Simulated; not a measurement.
# C4H5F3: single points with varied inputs, part 2 of 2

Gaussian basis; the settings change from run to run.

## (9) PBE0/def2-SVP

Set apart from the defaults: multiplicity 3, density fitting with cc-pVTZ-jkfit, D4 dispersion, high accuracy, the search for lower states set to off.

in.yaml reads:

```yaml
crystal:
  periodic: [false, false, false]
  atoms:
    - {symbol: F, position_ang: [0.925964, -2.278753, 0.454441]}
    - {symbol: C, position_ang: [0.348362, -1.389203, 1.330395]}
    - {symbol: C, position_ang: [-0.086417, -0.143337, 0.651979]}
    - {symbol: C, position_ang: [0.067131, 0.097465, -0.639189]}
    - {symbol: C, position_ang: [-0.379399, 1.354651, -1.297211]}
    - {symbol: F, position_ang: [-0.857198, 2.251883, -0.399187]}
    - {symbol: F, position_ang: [0.671760, 1.941093, -1.936187]}
    - {symbol: H, position_ang: [-0.507136, -1.885791, 1.804075]}
    - {symbol: H, position_ang: [1.079960, -1.159985, 2.114576]}
    - {symbol: H, position_ang: [-0.555869, 0.598287, 1.292394]}
    - {symbol: H, position_ang: [0.531123, -0.632013, -1.294024]}
    - {symbol: H, position_ang: [-1.161281, 1.190605, -2.048064]}
basis:
  gaussian: {orbitals: def2-SVP, fitting: {mean_field: cc-pVTZ-jkfit}}
magnetization: {spin_polarized: true, initial_magnetization: 2}
hamiltonian: {xc: {name: PBE0}, dispersion: d4}
accuracy: high
scf: {lower_state_search: off}
output: {forces: true}
```

Launch:

```
> dft run in.yaml --threads 4 --pin off --events-out ev --progress --plain --max-ram 11315MiB
```

Output, cut to the lines that bear on the results:

```text
Functional definition: PBE0
  name "PBE0"
  cite "Adamo & Barone, J. Chem. Phys. 110, 6158 (1999) doi:10.1063/1.478522"
  cite "Perdew, Burke & Ernzerhof, Phys. Rev. Lett. 77, 3865 (1996) doi:10.1103/PhysRevLett.77.3865"
  parent pbe
[...]
703 factors; integrals over basis functions are off by at most 1.4e-1 eV
[...]
mean field -12352.80345263 eV, -453.9571538532 hartree, gradient 3.9e-8 eV, S^2 2.007801; 0 other end points of the search recorded, 0 dependent functions left out
[...]
reference -12352.80345502 eV, -453.9571539411 hartree; 29, 27 occupied and 94, 96 virtual orbitals, 703 factors
Total energy: -12352.98024173 eV, -453.9636507327 hartree
Atom 0 at     0.925964    -2.278753     0.454441 Å, force    -0.059154     0.091934     0.056905 eV/Å
Atom 1 at     0.348362    -1.389203     1.330395 Å, force     0.034580     0.320038    -0.915780 eV/Å
[...]
Atom 4 at    -0.379399     1.354651    -1.297211 Å, force     0.517516    -0.204162     0.328473 eV/Å
Atom 5 at    -0.857198     2.251883    -0.399187 Å, force    -0.020032    -0.165365     0.038822 eV/Å
Atom 6 at     0.671760     1.941093    -1.936187 Å, force     0.007383     0.097844    -0.162401 eV/Å
Atom 7 at    -0.507136    -1.885791     1.804075 Å, force    -0.298484    -0.264237     0.333708 eV/Å
Atom 8 at     1.079960    -1.159985     2.114576 Å, force     0.282460    -0.012007     0.442683 eV/Å
Atom 9 at    -0.555869     0.598287     1.292394 Å, force    -0.062250     0.120294     0.195642 eV/Å
Atom 10 at     0.531123    -0.632013    -1.294024 Å, force     0.105271    -0.130217    -0.229627 eV/Å
Atom 11 at    -1.161281     1.190605    -2.048064 Å, force    -0.293995    -0.004873    -0.339108 eV/Å
Dipole moment:    -0.256348    -0.220036     0.239699 e Å
Checks for a lower state left out: stability, starts, cluster_reference, orbital_swaps, neighbouring_geometries, increment
```

Run time: 4.1 s. Hardware: 4 threads of Arm Neoverse V1, shared host.

Largest force 10.732 eV/Å, dipole 1.99 D, ⟨S²⟩ 2.008.

## (10) PBE-QIDH/pcseg-2

Options: multiplicity 3, atoms shaken by 0.15 Å, a grid of angular degree 47, high accuracy.

in.yaml reads:

```yaml
crystal:
  periodic: [false, false, false]
  atoms:
    - {symbol: F, position_ang: [0.883434, -1.960469, 0.375435]}
    - {symbol: C, position_ang: [0.427266, -1.616156, 1.232423]}
    - {symbol: C, position_ang: [-0.073219, -0.416285, 0.556529]}
    - {symbol: C, position_ang: [-0.056258, -0.175187, -0.685035]}
    - {symbol: C, position_ang: [-0.278715, 1.456626, -1.043495]}
    - {symbol: F, position_ang: [-0.629364, 2.284517, -0.512947]}
    - {symbol: F, position_ang: [0.743886, 2.106598, -1.897126]}
    - {symbol: H, position_ang: [-0.694509, -1.553629, 1.783329]}
    - {symbol: H, position_ang: [0.984275, -1.033084, 1.913898]}
    - {symbol: H, position_ang: [-0.726434, 0.706122, 0.997853]}
    - {symbol: H, position_ang: [0.492233, -0.684078, -1.113248]}
    - {symbol: H, position_ang: [-1.066593, 1.160440, -2.043485]}
basis:
  gaussian: {orbitals: pcseg-2, final_grid: {core_spheres: 20, valence_spheres: 16, degree: 47}}
magnetization: {spin_polarized: true, initial_magnetization: 2}
hamiltonian: {xc: {name: PBE-QIDH}}
accuracy: high
output: {forces: true}
```

Same command.

Output, cut to the lines that bear on the results:

```text
Functional definition: PBE-QIDH
  name "PBE-QIDH"
  cite "Brémond, Sancho-García, Pérez-Jiménez & Adamo, J. Chem. Phys. 141, 031101 (2014) doi:10.1063/1.4890314"
  cite "Perdew, Burke & Ernzerhof, Phys. Rev. Lett. 77, 3865 (1996) doi:10.1103/PhysRevLett.77.3865"
[...]
5240 factors; integrals over basis functions are off by at most 2.0e-8 eV
[...]
mean field -12334.94740683 eV, -453.3009562732 hartree, gradient 9.4e-8 eV, S^2 2.017265; 1 other end points of the search recorded, 0 dependent functions left out
7 core orbitals not correlated: weight in the atoms' cores, before any rotation towards them, 1.000 or more for the frozen orbitals, at most 0.000 for the correlated occupied ones
reference -12334.94740821 eV, -453.3009563240 hartree; 22, 20 occupied and 251, 253 virtual orbitals, 5240 factors
second order -40.61403196 eV of doubles, -0.00000000 eV of singles
[...]
Atom 2 at    -0.073219    -0.416285     0.556529 Å, force    -6.985957     8.489667    13.832658 eV/Å
Atom 3 at    -0.056258    -0.175187    -0.685035 Å, force    -8.819593    13.044342    -3.770195 eV/Å
Atom 4 at    -0.278715     1.456626    -1.043495 Å, force     9.389388   -22.966643   -21.300883 eV/Å
Atom 5 at    -0.629364     2.284517    -0.512947 Å, force   -10.269872    20.807500    17.545831 eV/Å
Atom 6 at     0.743886     2.106598    -1.897126 Å, force     0.702068    -1.418760     0.118760 eV/Å
Atom 7 at    -0.694509    -1.553629     1.783329 Å, force     1.920092    -3.092791    -1.054360 eV/Å
Atom 8 at     0.984275    -1.033084     1.913898 Å, force     1.877413    -0.909161     2.460491 eV/Å
Atom 9 at    -0.726434     0.706122     0.997853 Å, force     1.298756    -4.255653     0.468142 eV/Å
Atom 10 at     0.492233    -0.684078    -1.113248 Å, force     9.262277    -7.916022    -9.561007 eV/Å
Atom 11 at    -1.066593     1.160440    -2.043485 Å, force     1.359528     0.173471     2.283138 eV/Å
Dipole moment:    -0.150142    -0.364058     0.400464 e Å
```

It took 3.8 min on 4 threads of Arm Neoverse V1, shared host; peak memory 3.1 GiB.

Largest force 40.617 eV/Å, dipole 2.70 D, ⟨S²⟩ 2.017.

## (11) The runs in one table

| level | charge | multiplicity | geometry | functions | energy (eV) | time |
| --- | --- | --- | --- | --- | --- | --- |
| wB97X/pcseg-2 | 0 | 1 | relaxed | 280 | -12381.619 | 15 s |
| PBE0/def2-SVP | 0 | 1 | scaled | 123 | -12344.049 | 1.8 s |
| revPBE0/def2-TZVPP | 0 | 1 | scaled | 287 | -12378.518 | 7 s |
| SPW92/def2-mTZVP | 0 | 1 | relaxed | 148 | -12293.186 | 1.2 s |
| revPBE/def2-TZVP | 0 | 1 | shaken | 247 | -12380.874 | 21 s |
| wB97X-V/cc-pVTZ | 0 | 1 | shaken | 280 | -12369.973 | 10 s |
| r2SCAN0/6-31++G** | 0 | 1 | relaxed | 163 | -12372.595 | 7.5 s |
| PBE0/def2-SVP | 0 | 3 | relaxed | 123 | -12352.980 | 4.1 s |
| PBE-QIDH/pcseg-2 | 0 | 3 | shaken | 280 | -12348.485 | 3.8 min |

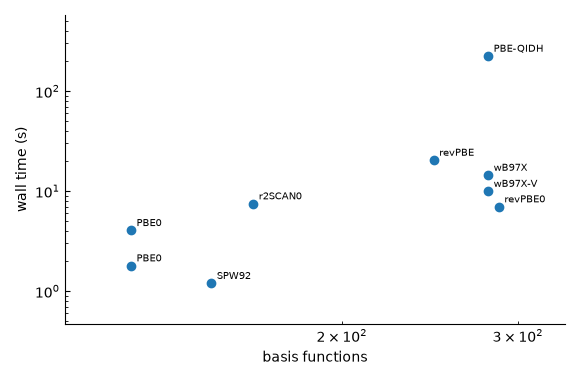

Wall time against the number of basis functions (shared host).

## (12) Outcome

This closing draws on all 2 parts.

| quantity | value |
| --- | --- |
| runs | 9 |
| quickest | SPW92/def2-mTZVP, 1.2 s |
| slowest | PBE-QIDH/pcseg-2, 3.8 min |
| spread of total energies, same state and geometry | 88.4 eV |
| dipole, same state and geometry | 2.20 to 2.21 D |

PBE-QIDH/pcseg-2 took 188 times as long as SPW92/def2-mTZVP. The jobs differ in tasks and options as well as level. The totals spread over 88 eV; they can't be compared across methods or bases. At the PBE0-D4/def2-TZVP geometry and in the same state, the sound runs without point charges leave forces up to 0.64 eV/Å (SPW92/def2-mTZVP), against 6.0 eV/Å where the atoms were moved.
